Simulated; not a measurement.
**A Fermi-surface study of MoPdRuRh (space group P3m1, No. 156)**

Input

```yaml
crystal:
  lattice:
    - [2.77935025, 0.0, 0.0]
    - [-1.38967513, 2.40698793, 0.0]
    - [0.0, 0.0, 8.917319]
  atoms:
    - { symbol: Mo, position: [0.0, 0.0, 0.623029] }
    - { symbol: Ru, position: [0.33333333, 0.66666667, 0.383897] }
    - { symbol: Pd, position: [0.0, 0.0, 0.127433] }
    - { symbol: Rh, position: [0.33333333, 0.66666667, 0.865641] }
basis:
  ecutwfc: 500
kpoints:
  mp_grid: { grid: [18, 18, 6] }
hamiltonian:
  xc: r2scan
scf:
  occupations: { method: gaussian, width: 0.05 }
output:
  forces: true
  eigenvalues: true
  eigenstates:
    nscf_kmesh: { grid: [30, 30, 10] }
    top_band: c6
    de_dk: true
    localisation: true
  stress: true
checkpoint:
  write: ck
  compress: false
  write_wavefunctions: false
  write_every: 100000
```

Launched as:

```sh
dft run input.yaml --threads 1 --pin off --max-ram 3072MiB --backend cpu --events-out ev --progress --plain --runs-dir out
```

Method: DFT r2SCAN, scalar-relativistic, plane waves, PAW; levels and slopes on a dense k mesh at the converged density. No spin polarisation. Mesh 30×30×10, interpolated with the band slopes. The geometry was not relaxed (residual pressure −8 GPa, largest force 0.4 eV/Å). The cell comes from a database of computed structures, not from a measurement.

### 1. The sheets

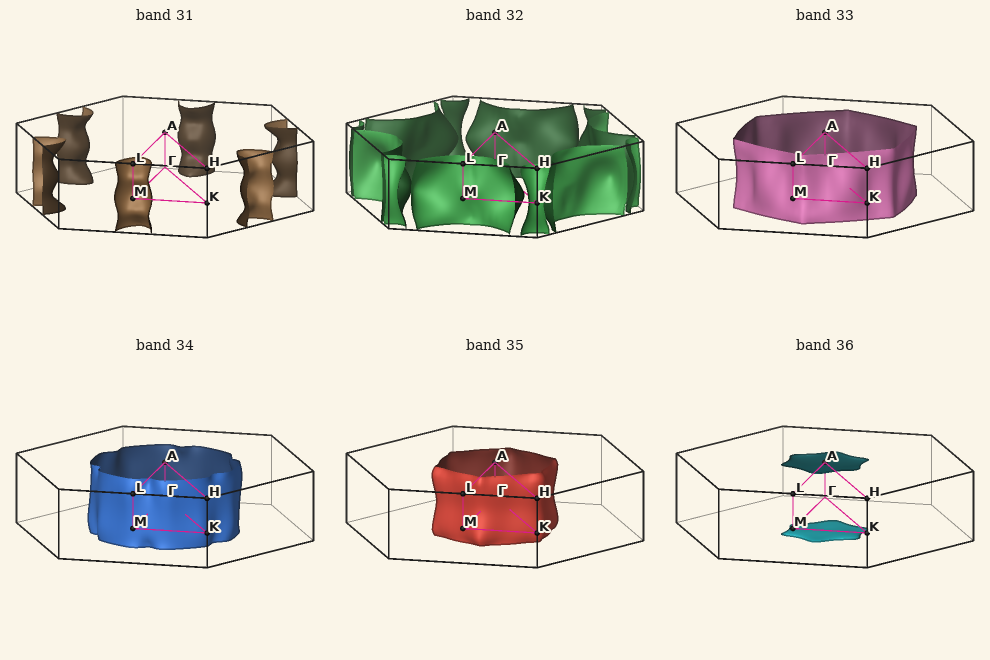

Computed Fermi surface of this crystal. Each panel holds one band. The brighter face of a sheet looks towards empty states.

Q: Summarise the topology of this Fermi surface.

A: Six bands cross the Fermi level.

Band 31: three open hole tubes parallel to Γ–A.
Band 32: five open hole tubes parallel to Γ–A.
Band 33: one open electron tube parallel to Γ–A.
Band 34: one open electron tube parallel to Γ–A.
Band 35: one open electron tube parallel to Γ–A.
Band 36: one electron pocket centred at A (0.61 % of the zone).
A pocket cut by a face of the zone is counted once with the part on the opposite face.
The shape of the surface of band 32 changes its kind within 0.04 eV of this level, so small parts may appear, vanish, join or separate.

### 2. Weight on the atoms

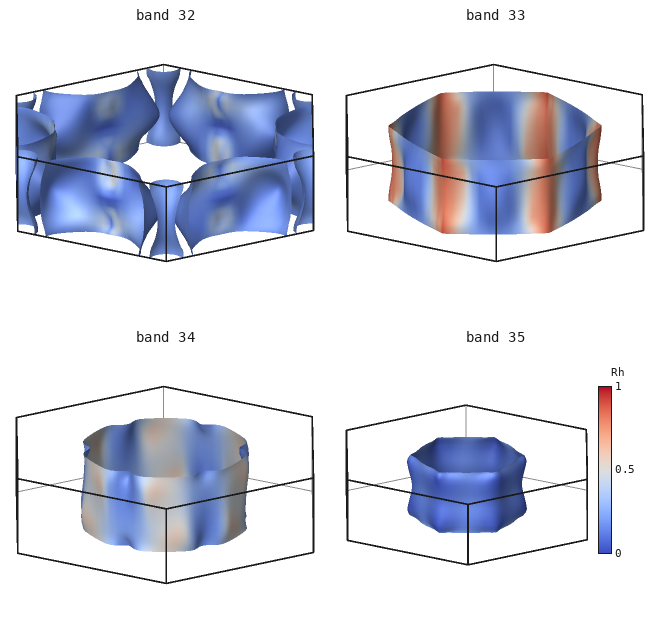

Fermi surface of this crystal (the four sheets of greatest area among six bands), coloured by the weight of the states on Rh (Voronoi cells).

Q: How much Rh character do the sheets have, and what else?

A: Band 32: Pd (34 %), Ru (25 %), Mo (22 %) and Rh (19 %). Band 33: Rh (45 %), Pd (25 %), Mo (16 %) and Ru (14 %). Band 34: Rh (36 %), Ru (27 %), Mo (22 %) and Pd (15 %). Band 35: Ru (53 %), Pd (20 %), Mo (14 %) and Rh (13 %).

### 3. Cuts and bands

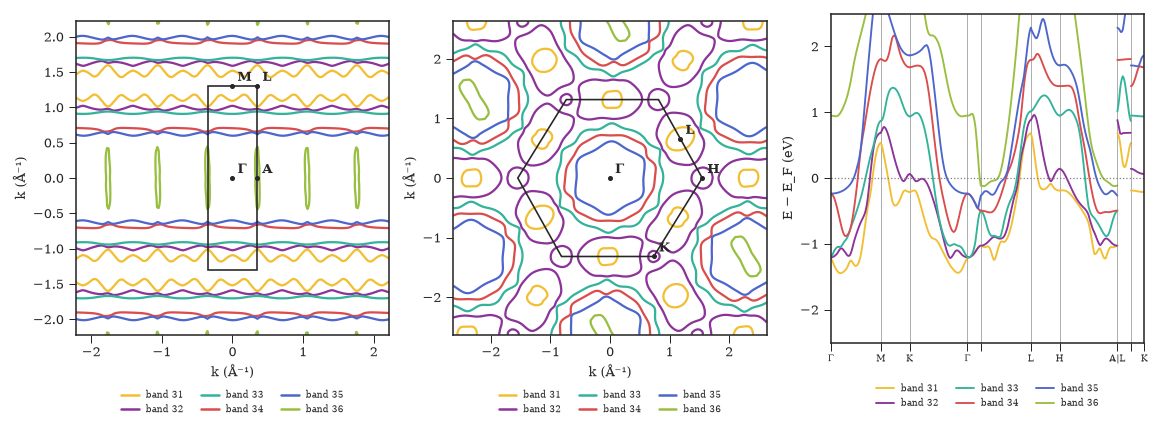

This crystal: cuts through the Fermi surface in the plane through Γ, A and M and the plane through Γ, H and L, and the bands that cross the Fermi level.

Q: Give each band's level at the labelled points, in eV from the Fermi level.

A:
| band | Γ | A | K | H | M | L |
| --- | --- | --- | --- | --- | --- | --- |
| band 31 | −1.22 | −1.03 | −0.21 | −0.19 | +0.53 | +0.68 |
| band 32 | −1.21 | −1.03 | +0.06 | +0.14 | +0.69 | +0.88 |
| band 33 | −1.21 | −0.49 | +0.94 | +0.95 | +0.87 | +1.01 |
| band 34 | −0.24 | −0.49 | +1.68 | +1.40 | +1.81 | +1.79 |
| band 35 | −0.24 | −0.27 | +1.86 | +1.71 | above | +2.28 |
| band 36 | +0.95 | −0.11 | above | above | above | above |

Negative values are filled states; "above" and "below" lie outside the plotted window.

Spin-orbit coupling is left out; with Mo, Ru and Pd it can split, shift or remove sheets. Necks and pockets thinner than about two mesh steps aren't resolved, so separate pockets may in truth be joined.

The run (self-consistency and the dense mesh) took 7.2 min on 1 thread of Arm Neoverse V2 (shared host), peak memory 1.4 GiB.
